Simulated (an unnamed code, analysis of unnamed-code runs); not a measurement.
# V_P (+1) in a 250-atom cell of AlP (F-43m), part 2 of 2

One charge state (+1) of a vacancy in AlP (F-43m), run in a cell of 250 host atoms with 1 P taken out.

unnamed code; plane-wave PAW DFT, LDA; relaxation and single points of a defect supercell at fixed charge in a uniform background.

So far: The structure; Geometry, LDA.

### Step 3. Single point

Level of this step: plane-wave PAW DFT, LDA; single point of a charged defect supercell on the structure relaxed with LDA (unnamed code).

This run also reports how far each state near the gap is spread.

qp1.point/input.yaml

```yaml
crystal:
  checkpoint: "../qp1.relax_smeared.run"
  host: checkpoint
total_charge: 1
basis:
  ecutwfc: 420
  xc_grid: 2
hamiltonian:
  xc: lda
kpoints:
  mp_grid: { grid: [1, 1, 1] }
scf:
  occupations: { method: fermi_dirac, width: 0.01 }
  max_iter: 80
output:
  forces: true
  eigenvalues: true
  charged_corrections:
    epsilon: 8.28
    static_epsilon: 10.4
    defect_position: [0.25, 0.65, 0.45]
  eigenstates: { localisation: true }
  populations: true
  band_densities: [{ bands: [v1, v1] }, { bands: [c1, c1] }]
  write_density: true
  write_potential: true
  volumetric_format: npy
checkpoint:
  write: "../qp1.point.run"
  compress: false
  write_wavefunctions: false
  write_every: 100000
```

Run with:

```sh
$ dft run input.yaml --threads 4 --pin off --max-ram 18841MiB --backend cpu --events-out ev --progress --plain --runs-dir out
```

Numbers of over 12 decimals in the logs are rounded to 6 here.

The program printed:

```text
[...]
crystal.checkpoint: the structure is that of <dir>, a `relax` run, at its step 5: its result, under lda at a charge of 1 e; 249 atoms read, 0 with a starting moment; no density is read with it (checkpoint.read); crystal.structure_sha256 for this input is
[...]
Crystal: 249 atoms, lattice volume = 5013.590 Å³
Basis set: ecut = 420 eV, 98069 PW (Γ), exchange–correlation on 270×270×270 points (8 copies of the dense FFT grid, shifted against one another)
Bands: 746, of which v1, the nominal top of the filled ones, is band 497 counted from 1 (496 counted from 0)
Symmetry: 1 space group operations
[...]
k-points: 1
[...]
SCF iter   1: F=—  HF=-154278.187464 eV  |F-HF|=—  |Δ(HF+E_count)|=         —  Δρ=3.95e-3  dr2=1.13e0  ethr=1.77e-3  ⟨swp⟩=8.0  Hψ=3979  notcnv=0  defer=143
[...]
SCF iter   8: F=-154277.912133 eV  HF=-154277.912133 eV  |F-HF|=9.28e-9  |Δ(HF+E_count)|=   7.33e-8  Δρ=3.82e-7  dr2=1.60e-8  ethr=1.01e-11  ⟨swp⟩=33.0  Hψ=9518  notcnv=0
SCF 1 converged in 8 iterations: F = -154277.912133 eV  dr2 = 1.60e-8
[...]
SCF converged after 8 iterations
Free energy (F): -154277.912133 eV
[...]
Internal energy: -154277.912133 eV  (E = F + TS)
E sigma→0 (E₀):  -154277.912133 eV
Fermi energy:    5.812941 eV
[...]
--- Forces (eV/Å), atoms counted from 1 ---
  atom   1  Al    -0.00274078    -0.00131221     0.00007778
  atom   2  P      0.00256649    -0.00237812     0.00144242
  [... 33 atoms left out ...]
  atom  36  P     -0.00252017     0.00212038     0.00327848
  [... 9 atoms left out ...]
  atom  46  P      0.00355307     0.00123198    -0.00209779
  [... 29 atoms left out ...]
  atom  76  P     -0.00034826    -0.00383993    -0.00090775
  [... 1 atom left out ...]
  atom  78  P      0.00050408     0.00100295    -0.00210280
  [... 5 atoms left out ...]
  atom  84  P      0.00195370     0.00178982    -0.00167699
  atom  85  Al    -0.00642894    -0.00879591    -0.00746806
  atom  86  Al     0.00545452     0.00423523    -0.00322498
  [... 6 atoms left out ...]
  atom  93  P      0.00125975    -0.00061926    -0.00405005
  atom  94  Al     0.00922145    -0.00659246     0.00535379
  [... 39 atoms left out ...]
  atom 134  Al    -0.00304379     0.00387773     0.00744625
  [... 115 atoms left out ...]
  max |Σ_I F_I| component: 2.48e-6 eV/Å
--- Charged-cell corrections in eV (Makov–Payne, q = +1.000 e, ε = 8.280 of the electrons, 10.400 with the ions) ---
[...]
E_corr1          = +0.146740  (monopole, q²α_M/2εL)
  F Makov-Payne    = n/a  (the rows are of the electrons' constant alone; dft place-levels tells what screens the charge)
[...]
--- Band table (eV) ---
[...]
--- Löwdin populations: 249 sites ---
  site symbol       q [e]
     0     Al      2.6154
     1      P      5.3212
  [... 33 atoms left out ...]
    35      P      5.3037
  [... 9 atoms left out ...]
    45      P      5.3037
  [... 29 atoms left out ...]
    75      P      5.3037
  [... 1 atom left out ...]
    77      P      5.3038
  [... 5 atoms left out ...]
    83      P      5.3037
    84     Al      2.6873
    85     Al      2.6858
  [... 6 atoms left out ...]
    92      P      5.3037
    93     Al      2.6881
  [... 39 atoms left out ...]
   133     Al      2.6857
  [... 115 atoms left out ...]
  spilling = 0.007250 (of n_electrons = 994.000000)
--- Band densities, each state counted as filled ---
  window                                       electrons  max residual (eV)  cut levels
  bands: [v1, v1]                               2.000000             2.1e-9           1
  bands: [c1, c1]                               2.000000             8.4e-5           1
```

Elapsed: 4.3 min, on 4 threads of Arm Neoverse V1, shared host; peak memory 7.8 GiB; 17 min of CPU time.

From eigenstates.tsv, first k-point; energies on the run's zero. The participation number counts the atoms that a state is spread over, of 249; bands count from 0.

| spin | band | energy (eV) | occupation | participation | largest share on | share |
| --- | --- | --- | --- | --- | --- | --- |
| both | 491 | 4.664 | 2.00 | 135.4 | P211 | 0.02 |
| both | 492 | 4.669 | 2.00 | 120.6 | P56 | 0.02 |
| both | 493 | 4.669 | 2.00 | 120.5 | P82 | 0.02 |
| both | 494 | 4.972 | 2.00 | 175.2 | P169 | 0.01 |
| both | 495 | 4.972 | 2.00 | 177.1 | P209 | 0.01 |
| both | 496 | 4.972 | 2.00 | 175.6 | P219 | 0.01 |
| both | 497 | 6.655 | 0.00 | 193.7 | Al94 | 0.01 |
| both | 498 | 6.655 | 0.00 | 193.7 | Al132 | 0.01 |
| both | 499 | 6.663 | 0.00 | 204.2 | Al23 | 0.01 |
| both | 500 | 6.663 | 0.00 | 195.3 | Al23 | 0.01 |
| both | 501 | 6.663 | 0.00 | 188.6 | Al23 | 0.01 |

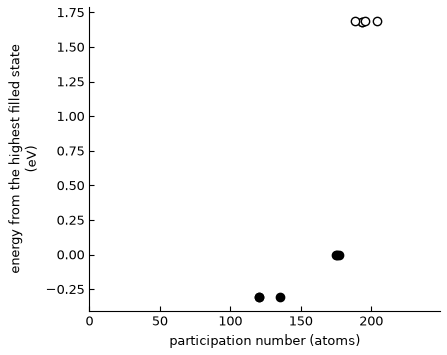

States next to the filling edge at the first k-point: energy against spread. Filled marks are occupied, open marks empty.

Under LDA at the zone centre alone, the highest filled state is spread over 176 of 249 atoms, and the lowest empty one, 1.68 eV above it, is spread over 194 of 249 atoms.

Valence electrons by atom (Löwdin), nearest atoms first, with the excess over far atoms of the same element, which can also hold differences between inequivalent host sites (the log counts sites from 0):

```csv
atom,distance from the centre (Å),electrons,excess
Al85,2.28,2.687,0.072
Al94,2.28,2.688,0.073
Al86,2.29,2.686,0.070
Al134,2.29,2.686,0.070
P36,3.80,5.304,-0.017
P84,3.80,5.304,-0.017
P46,3.80,5.304,-0.017
P76,3.80,5.304,-0.017
```

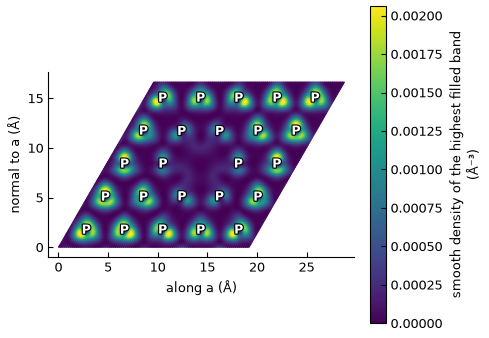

Smooth density of the highest filled band in the ac plane at fractional y = 0.650, through the centre, with atoms of P within 0.45 Å of it.

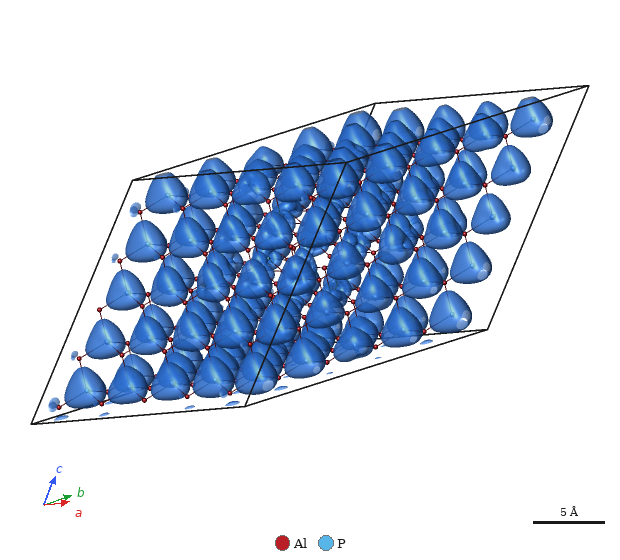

Surface of smooth density of the highest filled band = 6.3e-4 Å⁻³, which holds about 70 % of the integral of its size.

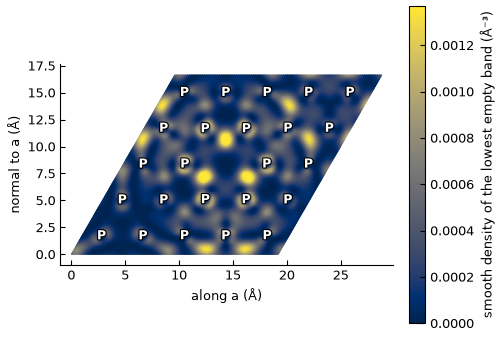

Smooth density of the lowest empty band in the ac plane at fractional y = 0.650, through the centre, with atoms of P within 0.45 Å of it.

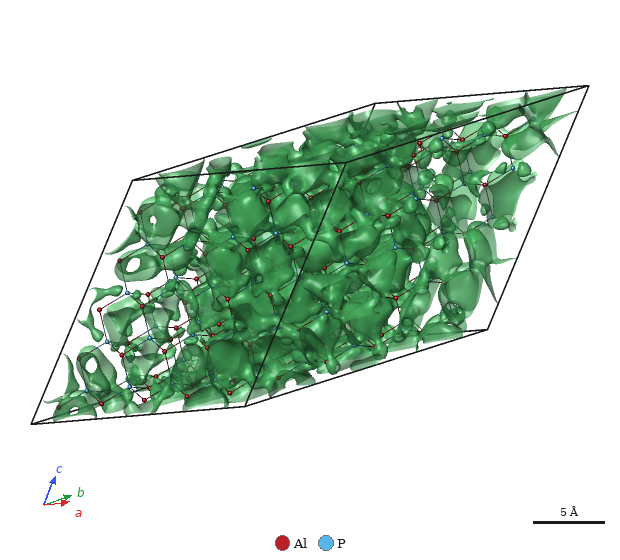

Surface of smooth density of the lowest empty band = 4.6e-4 Å⁻³, which holds about 70 % of the integral of its size.

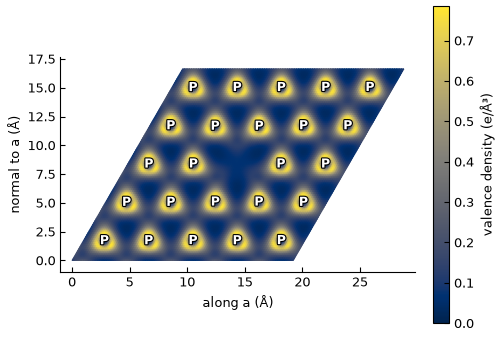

Valence density in the ac plane at fractional y = 0.650, through the centre, with atoms of P within 0.45 Å of it. It is the smooth field of the valence electrons, not physical close to the nuclei.

From the caveats of place-levels on the LDA run of this state at the zone centre alone, each cut to its opening words:

- charge +1: it parts from the run at its places by a charge that spreads by about 7.1 Å along one vector (2.7 Å or more is wide), by its potential at epsilon 8.28, taken [...]
- charge +1: its only k-point is the zone centre, where a defect's energies can be off by tenths of an eV or more

### Step 4. What came out

| Property | Result |
| --- | --- |
| charge | +1 |
| total moment | none, the run has no spin polarisation |
| energy gained in the first finished relaxation of this state as set up | 3.69 eV, from the randomly displaced start |
| largest displacement from the ideal sites | 0.07 Å |
| atoms nearest to the centre | Al 2.28, Al 2.28, Al 2.29, Al 2.29, P 3.80, P 3.80, P 3.80, P 3.80, P 3.80, P 3.80, P 3.80, P 3.80, P 3.80, P 3.80 Å |
| highest filled state at the first k-point | spread over 176 of 249 atoms |
| lowest empty state at the first k-point | 1.68 eV above it, spread over 194 of 249 atoms |

What this shows: At charge +1 the cell relaxes by 3.69 eV from its start (a figure that depends in part on that start) in its first finished relaxation; after the last one (LDA) atoms stand up to 0.07 Å from the ideal sites; at the first k-point the highest filled state is spread over 176 of 249 atoms and the lowest empty one lies 1.68 eV above it. place-levels (LDA) holds charge +1 at 0 μB, and puts (+1/0) at 1.41 eV (with band filling) above the valence top, with a gap of 1.41 eV. The energy fell by 3.690 eV from the randomly displaced start; against the sites as typed, Al94 ends farthest off, by 0.07 Å, once the mean shift is taken out. Against a neutral run at the same places, place-levels reads the difference in charge as wide (7.15 Å where it is widest against the cell, wide from 2.72 Å); the carrier so read can be that of either run. Keep in mind: LDA makes the gap too small and tends to spread out bound carriers.

[Logs are printed without paths, hosts, clocks, repeated set-up lines and the standing remarks that a program may print on its own settings, such as how far it seeks lower states.]

[Hosts, paths, dates, database ids (printed as entryN), source tags and the programs' standing remarks are cut or masked in the printed files.]

[A defect's name tells the site on which it was built; relaxed atoms can leave that site.]

[For some hosts the program warned that the k-mesh of the response run may be too coarse for force constants and the static dielectric constant; such warnings are not shown here.]
